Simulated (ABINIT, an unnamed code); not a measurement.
## GeS (Pnma): G0W0 on several meshes in ABINIT

How does the mesh move the gap of GeS (Pnma)?

Calculated with ABINIT 10.8.3; PBE and many-body steps on it, plane waves.

## 1. The starting structure

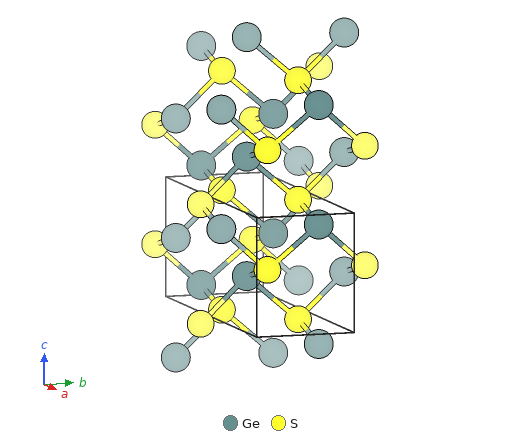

The starting structure, seen slightly off an axis (germanium teal, sulfur yellow). 1×1×2 cells are drawn. Some periodic images of atoms are drawn too.

Structure file:

```cif
data_structure
_symmetry_space_group_name_H-M 'Pnma'
_symmetry_Int_Tables_number 62
_cell_length_a 10.4810
_cell_length_b 3.6460
_cell_length_c 4.2990
_cell_angle_alpha 90.000
_cell_angle_beta 90.000
_cell_angle_gamma 90.000
_cell_volume 164.28
loop_
_atom_site_label
_atom_site_type_symbol
_atom_site_symmetry_multiplicity
_atom_site_Wyckoff_symbol
_atom_site_fract_x
_atom_site_fract_y
_atom_site_fract_z
_atom_site_occupancy
Ge1 Ge 4 c 0.12210 0.25000 0.12770 1
S1 S 4 c 0.84950 0.25000 0.50230 1
```

The cell and positions come from the Crystallography Open Database and are kept as given unless a step says otherwise.

## 2. Empty states on the mesh, 1×4×4 mesh, 211 bands

This step: ABINIT 10.8.3; DFT, PBE, plane waves, norm-conserving pseudopotentials.

The sums over transitions need many empty states on a uniform mesh; this step solves for them.

File run.abi:

```
acell 3*1.0 Angstrom
rprim 
  10.481000000000 0.000000000000 0.000000000000
  0.000000000000 3.646000000000 0.000000000000
  0.000000000000 0.000000000000 4.299000000000
ntypat 2
znucl 32 16
natom 8
typat 1 1 1 1 2 2 2 2
xred 
  0.122100000000 0.250000000000 0.127700000000
  0.377900000000 0.750000000000 0.627700000000
  0.622100000000 0.250000000000 0.372300000000
  0.877900000000 0.750000000000 0.872300000000
  0.849500000000 0.250000000000 0.502300000000
  0.650500000000 0.750000000000 0.002300000000
  0.349500000000 0.250000000000 0.997700000000
  0.150500000000 0.750000000000 0.497700000000
pp_dirpath "pseudos"
pseudos "Ge.upf, S.upf"
ecut 56
ngkpt 1 4 4
nshiftk 1
shiftk 0 0 0
kptopt 1
chksymbreak 0
iscf -2
irdden 1
istwfk *1
nband 211
nbdbuf 18
tolwfr 1e-09
nstep 60
prtvol 0
indata_prefix "in"
outdata_prefix "out"
tmpdata_prefix "tmp"
```

The run is started by

```console
OMP_NUM_THREADS=1 mpirun -n 8 abinit run.abi > log
```

Numbers of over 12 decimals in the logs are rounded to 6 here.

What it wrote:

```text
.Version 10.8.3 of ABINIT. v10.8.2 released Aug 2026.

 Symmetries : space group Pn m a (# 62); Bravais oP (primitive ortho.)
[... echo of the input left out ...]
== DATASET  1 ==================================================================
-   mpi_nproc: 8, omp_nthreads: 1 (-1 if OMP is not activated)
-    --> not optimal distribution: autoparal keyword recommended in input file <--

--- !DatasetInfo
iteration_state: {dtset: 1, }
dimensions: {natom: 8, nkpt: 9, mband: 211, nsppol: 1, nspinor: 1, nspden: 1, mpw: 22228, }
cutoff_energies: {ecut:  56.0, pawecutdg:  -1.0, }
[...]
1.79428    1.79914    1.79979    1.80036    1.80440    1.82076    1.82263    1.82327
   1.84029    1.84566    1.84685    1.87044    1.87096    1.87212    1.87881    1.89247
   1.89590    1.89982    1.90714
 prteigrs : prtvol=0 or 1, do not print more k-points.

== END DATASET(S) ==============================================================
================================================================================

 -outvars: echo values of variables after computation  --------
            nband         211
             nkpt           9
          spgroup          62
 [... the other variables as echoed above ...]

 Calculation completed.
```

Elapsed: 5 min, on 8 MPI ranks of AMD EPYC 9R45, shared host; peak memory 1.6 GiB; 40 min of CPU time.

This step gave:

* gap: 1.130 eV
* k of the valence top: 0, 0, 0
* k of the conduction bottom: 0, 0, 0
* least direct gap: 1.130 eV
* k points computed: 9
* lowest point of the top converged band, above the valence top: 42.83 eV

On this mesh the gap is 1.130 eV.

The density comes from a self-consistent run that is not shown.

## 3. Screening, 1×4×4 mesh, 111 bands, screening to 114.3 eV

The RPA dielectric matrix is built and inverted for each q.

This step: RPA screening on PBE, plane waves, norm-conserving pseudopotentials.

Edit run.abi of step 2 so:

```diff
@@ -26,10 +26,11 @@
 chksymbreak 0
-iscf -2
-irdden 1
 istwfk *1
-nband 211
-nbdbuf 18
-tolwfr 1e-09
-nstep 60
-prtvol 0
+occopt 1
+irdwfk 1
+optdriver 3
+nband 111
+ecuteps 4.2
+inclvkb 2
+awtr 1
+symchi 1
 indata_prefix "in"
```

What it wrote:

```text
.Version 10.8.3 of ABINIT. v10.8.2 released Aug 2026.

 Symmetries : space group Pn m a (# 62); Bravais oP (primitive ortho.)
[... echo of the input left out ...]
== DATASET  1 ==================================================================
-   mpi_nproc: 8, omp_nthreads: 1 (-1 if OMP is not activated)

--- !DatasetInfo
iteration_state: {dtset: 1, }
dimensions: {natom: 8, nkpt: 9, mband: 111, nsppol: 1, nspinor: 1, nspden: 1, mpw: 22228, }
cutoff_energies: {ecut:  56.0, pawecutdg:  -1.0, }
electrons: {nelect:   1.12000000E+02, charge:   0.00000000E+00, occopt:   1.00000000E+00, tsmear:   1.00000000E-02, }

 SCREENING: Calculation of the susceptibility and dielectric matrices

 Based on a program developped by R.W. Godby, V. Olevano, G. Onida, and L. Reining.
 Incorporated in ABINIT by V. Olevano, G.-M. Rignanese, and M. Torrent.
.Using double precision arithmetic ; gwpc =  8

[... cell and pseudopotentials left out ...]
--------------------------------------------------------------------------------

 ==== K-mesh for the wavefunctions ====
 Number of points in the irreducible wedge :     9
[... list of points left out ...]
 Together with  8 symmetry operations and time-reversal symmetry
 yields    16 points in the full Brillouin Zone.

 ==== Q-mesh for the screening function ====
 Number of points in the irreducible wedge :     9
[... list of points left out ...]
 Together with  8 symmetry operations and time-reversal symmetry
 yields    16 points in the full Brillouin Zone.

 setmesh: FFT mesh size selected  =    90x   30x   36
          total number of points  =        97200

 vcoul_init : cutoff-mode = AUXILIARY_FUNCTION
 q-points for optical limit:   1
     1)      0.000010    0.000020    0.000030

- screening: taking advantage of time-reversal symmetry
- Maximum band index for partially occupied states nbvw = 56
- Remaining bands to be divided among processors   nbcw = 55
- Number of bands treated by each node ~6

 Number of electrons calculated from density =  112.0000; Expected =  112.0000
 average of density, n =  0.101026
 r_s =    1.3320
 omega_plasma =   30.6601 [eV]

 calculating chi0 at frequencies [eV] :
  1    0.000000E+00    0.000000E+00
  2    0.000000E+00    3.066005E+01

--------------------------------------------------------------------------------
  q-point number  1        q = ( 0.000000, 0.000000, 0.000000) [r.l.u.]
--------------------------------------------------------------------------------
[... chi0 elements left out ...]
 For q-point:  0.000010 0.000020 0.000030
  dielectric constant =  11.7602
  dielectric constant without local fields =  13.6592

  Average fulfillment of the sum rule on Im[epsilon] for q-point    1 :     24.95  [%]
[... wings left out ...]
  q-point number  2        q = ( 0.000000, 0.250000, 0.000000) [r.l.u.]
--------------------------------------------------------------------------------
[... chi0 elements left out ...]
  Average fulfillment of the sum rule on Im[epsilon] for q-point    2 :     27.11  [%]

 [... 7 further q-points ...]
```

Run time: 69 s. Hardware: 8 MPI ranks; peak memory 10 GiB.

This step gave:

| Property | Result |
| --- | --- |
| ε∞ with local fields, on this mesh, along the program's q direction | 11.76 |
| the same without local fields | 13.66 |
| plasma frequency | 30.66 eV |
| plane waves in the screening matrix | 455 |

Local fields lower ε∞ by 14 %. On a Γ-centred mesh this coarse the value itself is usually too large, while a short band sum pulls it down.

## 4. 1×4×4

The self-energy is evaluated for the states that the input lists, and the levels follow from it, in one-shot runs by the linearised quasiparticle equation.

This step: G0W0 on PBE, plane waves, norm-conserving pseudopotentials.

Edit run.abi of step 3 so:

```diff
@@ -29,8 +29,15 @@
 irdwfk 1
-optdriver 3
+optdriver 4
 nband 111
+gwcalctyp 0
+ecutsigx 56
+symsigma 1
+nkptgw 1
+kptgw 
+  0.0000000000 0.0000000000 0.0000000000
+bdgw 
+  55 58
 ecuteps 4.2
-inclvkb 2
-awtr 1
-symchi 1
+irdscr 1
+ppmodel 1
 indata_prefix "in"
```

What it wrote:

```text
.Version 10.8.3 of ABINIT. v10.8.2 released Aug 2026.

 Symmetries : space group Pn m a (# 62); Bravais oP (primitive ortho.)
[... echo of the input left out ...]
== DATASET  1 ==================================================================
-   mpi_nproc: 8, omp_nthreads: 1 (-1 if OMP is not activated)

--- !DatasetInfo
iteration_state: {dtset: 1, }
dimensions: {natom: 8, nkpt: 9, mband: 111, nsppol: 1, nspinor: 1, nspden: 1, mpw: 22228, }
cutoff_energies: {ecut:  56.0, pawecutdg:  -1.0, }
electrons: {nelect:   1.12000000E+02, charge:   0.00000000E+00, occopt:   1.00000000E+00, tsmear:   1.00000000E-02, }

 SIGMA: Calculation of the GW corrections

 Based on a program developped by R.W. Godby, V. Olevano, G. Onida, and L. Reining.
 Incorporated in ABINIT by V. Olevano, G.-M. Rignanese, and M. Torrent.
.Using double precision arithmetic ; gwpc =  8

[... cell and pseudopotentials left out ...]
--------------------------------------------------------------------------------

 ==== K-mesh for the wavefunctions ====
 Number of points in the irreducible wedge :     9
[... list of points left out ...]
 Together with  8 symmetry operations and time-reversal symmetry
 yields    16 points in the full Brillouin Zone.

 ==== Q-mesh for screening function ====
 Number of points in the irreducible wedge :     9
[... list of points left out ...]
 Together with  8 symmetry operations and time-reversal symmetry
 yields    16 points in the full Brillouin Zone.

 vcoul_init : cutoff-mode = AUXILIARY_FUNCTION
 q-points for optical limit:   1
     1)      0.000010    0.000020    0.000030
 setmesh: FFT mesh size selected  =   144x   50x   60
          total number of points  =       432000

 Number of electrons calculated from density =  112.0000; Expected =  112.0000
 average of density, n =  0.101026
 r_s =    1.3320
 omega_plasma =   30.6601 [eV]

 === KS Band Gaps ===
  >>>> For spin  1
   Minimum direct gap =   1.1304 [eV], located at k-point      :   0.0000  0.0000  0.0000
   Fundamental gap    =   1.1304 [eV], Top of valence bands at :   0.0000  0.0000  0.0000
                                       Bottom of conduction at :   0.0000  0.0000  0.0000
 SIGMA fundamental parameters:
 PLASMON POLE MODEL  1
 number of plane-waves for SigmaX                22179
 number of plane-waves for SigmaC and W            455
 number of plane-waves for wavefunctions         22179
 number of bands                                   111
 number of independent spin polarizations            1
 number of spinorial components                      1
 number of k-points in IBZ                           9
 number of q-points in IBZ                           9
 number of symmetry operations                       8
 number of k-points in BZ                           16
 number of q-points in BZ                           16
 number of frequencies for dSigma/dE                 9
 frequency step for dSigma/dE [eV]                0.25
 number of omega for Sigma on real axis              0
 max omega for Sigma on real axis  [eV]           0.00
 zcut for avoiding poles [eV]                     0.10

 EPSILON^-1 parameters (SCR file):
 dimension of the eps^-1 matrix on file            455
 dimension of the eps^-1 matrix used               455
 number of plane-waves for wavefunctions         22179
 number of bands                                   111
 number of q-points in IBZ                           9
 number of frequencies                               2
 number of real frequencies                          1
 number of imag frequencies                          1

 matrix elements of self-energy operator (all in [eV])

 Perturbative Calculation

--- !SelfEnergy_ee
iteration_state: {dtset: 1, }
kpoint     : [   0.000,    0.000,    0.000, ]
spin       : 1
KS_gap     :    1.130
QP_gap     :    1.708
Delta_QP_KS:    0.577
data: !SigmaeeData |
     Band     E0 <VxcDFT>   SigX SigC(E0)      Z dSigC/dE  Sig(E)    E-E0       E
       55   4.585 -12.822 -15.084   2.484   0.776  -0.289 -12.650   0.173   4.758
       56   5.425 -13.493 -15.301   2.211   0.778  -0.285 -13.179   0.314   5.739
       57   6.555 -11.378  -7.293  -2.968   0.798  -0.253 -10.487   0.891   7.447
       58   8.006 -11.106  -6.967  -3.029   0.800  -0.250 -10.218   0.888   8.894

== END DATASET(S) ==============================================================
================================================================================

 -outvars: echo values of variables after computation  --------
           etotal      0.0000000000E+00
            nband         111
             nkpt           9
          spgroup          62
 [... the other variables as echoed above ...]

 Calculation completed.
```

The job ended after 8.2 s (8 MPI ranks; peak memory 4 GiB; 64 s of CPU time).

Numbers from this step:

* G0W0 gap on the points computed: 1.708 eV
* starting gap on the mesh: 1.130 eV
* k of the valence top: 0, 0, 0
* k of the conduction bottom: 0, 0, 0
* Z at the valence top: 0.778
* Z at the conduction bottom: 0.798
* least direct G0W0 gap on the computed points: 1.708 eV

The gap on the mesh goes from 1.13 eV to 1.71 eV, a correction of +0.58 eV.

## 5. Empty states on the mesh, 1×2×2 mesh, 121 bands

This step: DFT, PBE, plane waves, norm-conserving pseudopotentials.

Edit run.abi of step 4 so:

```diff
@@ -21,3 +21,3 @@
 ecut 56
-ngkpt 1 4 4
+ngkpt 1 2 2
 nshiftk 1
@@ -26,18 +26,10 @@
 chksymbreak 0
+iscf -2
+irdden 1
 istwfk *1
-occopt 1
-irdwfk 1
-optdriver 4
-nband 111
-gwcalctyp 0
-ecutsigx 56
-symsigma 1
-nkptgw 1
-kptgw 
-  0.0000000000 0.0000000000 0.0000000000
-bdgw 
-  55 58
-ecuteps 4.2
-irdscr 1
-ppmodel 1
+nband 121
+nbdbuf 10
+tolwfr 1e-09
+nstep 60
+prtvol 0
 indata_prefix "in"
```

The run is started by

```console
OMP_NUM_THREADS=2 mpirun -n 4 abinit run.abi > log
```

What it wrote:

```text
.Version 10.8.3 of ABINIT. v10.8.2 released Aug 2026.

 Symmetries : space group Pn m a (# 62); Bravais oP (primitive ortho.)
[... echo of the input left out ...]
== DATASET  1 ==================================================================
-   mpi_nproc: 4, omp_nthreads: 2 (-1 if OMP is not activated)

--- !DatasetInfo
iteration_state: {dtset: 1, }
dimensions: {natom: 8, nkpt: 4, mband: 121, nsppol: 1, nspinor: 1, nspden: 1, mpw: 22228, }
cutoff_energies: {ecut:  56.0, pawecutdg:  -1.0, }
[...]
0.93557    0.94456    0.95287    0.97536    0.99115    0.99218    1.00985    1.01336
   1.02326    1.02892    1.03743    1.04950    1.05323    1.07836    1.10152    1.10734
   1.13166
 prteigrs : prtvol=0 or 1, do not print more k-points.

== END DATASET(S) ==============================================================
================================================================================

 -outvars: echo values of variables after computation  --------
            nband         121
             nkpt           4
          spgroup          62
 [... the other variables as echoed above ...]

 Calculation completed.
```

The job ended after 46 s (4 MPI ranks; peak memory 0.7 GiB; 4.5 min of CPU time).

This step gave:

| Item | Value |
| --- | --- |
| gap | 1.130 eV |
| k of the valence top | 0, 0, 0 |
| k of the conduction bottom | 0, 0, 0 |
| least direct gap | 1.130 eV |
| k points computed | 4 |
| lowest point of the top converged band, above the valence top | 21.32 eV |

On this mesh the gap is 1.130 eV.

## 6. Screening, 1×2×2 mesh, 111 bands, screening to 114.3 eV

This step: RPA screening on PBE, plane waves, norm-conserving pseudopotentials.

Edit run.abi of step 5 so:

```diff
@@ -26,10 +26,11 @@
 chksymbreak 0
-iscf -2
-irdden 1
 istwfk *1
-nband 121
-nbdbuf 10
-tolwfr 1e-09
-nstep 60
-prtvol 0
+occopt 1
+irdwfk 1
+optdriver 3
+nband 111
+ecuteps 4.2
+inclvkb 2
+awtr 1
+symchi 1
 indata_prefix "in"
```

The run is started by

```console
OMP_NUM_THREADS=1 mpirun -n 8 abinit run.abi > log
```

What it wrote:

```text
.Version 10.8.3 of ABINIT. v10.8.2 released Aug 2026.

 Symmetries : space group Pn m a (# 62); Bravais oP (primitive ortho.)
[... echo of the input left out ...]
== DATASET  1 ==================================================================
-   mpi_nproc: 8, omp_nthreads: 1 (-1 if OMP is not activated)

--- !DatasetInfo
iteration_state: {dtset: 1, }
dimensions: {natom: 8, nkpt: 4, mband: 111, nsppol: 1, nspinor: 1, nspden: 1, mpw: 22228, }
cutoff_energies: {ecut:  56.0, pawecutdg:  -1.0, }
electrons: {nelect:   1.12000000E+02, charge:   0.00000000E+00, occopt:   1.00000000E+00, tsmear:   1.00000000E-02, }

 SCREENING: Calculation of the susceptibility and dielectric matrices

 Based on a program developped by R.W. Godby, V. Olevano, G. Onida, and L. Reining.
 Incorporated in ABINIT by V. Olevano, G.-M. Rignanese, and M. Torrent.
.Using double precision arithmetic ; gwpc =  8

[... cell and pseudopotentials left out ...]
--------------------------------------------------------------------------------

 ==== K-mesh for the wavefunctions ====
 Number of points in the irreducible wedge :     4
[... list of points left out ...]
 Together with  8 symmetry operations and time-reversal symmetry
 yields     4 points in the full Brillouin Zone.

 ==== Q-mesh for the screening function ====
 Number of points in the irreducible wedge :     4
[... list of points left out ...]
 Together with  8 symmetry operations and time-reversal symmetry
 yields     4 points in the full Brillouin Zone.

 setmesh: FFT mesh size selected  =    90x   30x   36
          total number of points  =        97200

 vcoul_init : cutoff-mode = AUXILIARY_FUNCTION
 q-points for optical limit:   1
     1)      0.000010    0.000020    0.000030

- screening: taking advantage of time-reversal symmetry
- Maximum band index for partially occupied states nbvw = 56
- Remaining bands to be divided among processors   nbcw = 55
- Number of bands treated by each node ~6

 Number of electrons calculated from density =  112.0000; Expected =  112.0000
 average of density, n =  0.101026
 r_s =    1.3320
 omega_plasma =   30.6601 [eV]

 calculating chi0 at frequencies [eV] :
  1    0.000000E+00    0.000000E+00
  2    0.000000E+00    3.066005E+01

--------------------------------------------------------------------------------
  q-point number  1        q = ( 0.000000, 0.000000, 0.000000) [r.l.u.]
--------------------------------------------------------------------------------
[... chi0 elements left out ...]
 For q-point:  0.000010 0.000020 0.000030
  dielectric constant =  12.8079
  dielectric constant without local fields =  15.0008

  Average fulfillment of the sum rule on Im[epsilon] for q-point    1 :     25.02  [%]
[... wings left out ...]
  q-point number  2        q = ( 0.000000, 0.500000, 0.000000) [r.l.u.]
--------------------------------------------------------------------------------
[... chi0 elements left out ...]
  Average fulfillment of the sum rule on Im[epsilon] for q-point    2 :     24.13  [%]

 [... 2 further q-points ...]
```

Run time: 25 s. Hardware: 8 MPI ranks; peak memory 5.8 GiB.

This step gave:

```
ε∞ with local fields, on this mesh, along the program's q direction : 12.81
the same without local fields                                       : 15.00
plasma frequency                                                    : 30.66 eV
plane waves in the screening matrix                                 : 455
```

[end of part 1 of 2]

[Paths, hosts, dates, memory and timing lines, banners, echoed tables and standing remarks are left out of the program output.]

[Logs are printed without paths, hosts, clocks, repeated set-up lines and the standing remarks that a program may print on its own settings, such as how far it seeks lower states.]

[Runs of the session that timed out or met a known fault of the program may be left out.]

[Hosts, paths, dates, database ids (printed as entryN), source tags and the programs' standing remarks are cut or masked in the printed files.]

[G0W0 gaps are taken among the corrected bands and points alone; a level outside them can change the order at an edge.]

[Where the unnamed code stands beside ABINIT at settings called matched, ABINIT's density can come from a denser mesh and the files from another edition; pairs whose starting gaps differed by over 0.03 eV were left out, so agreement reads better than it is.]
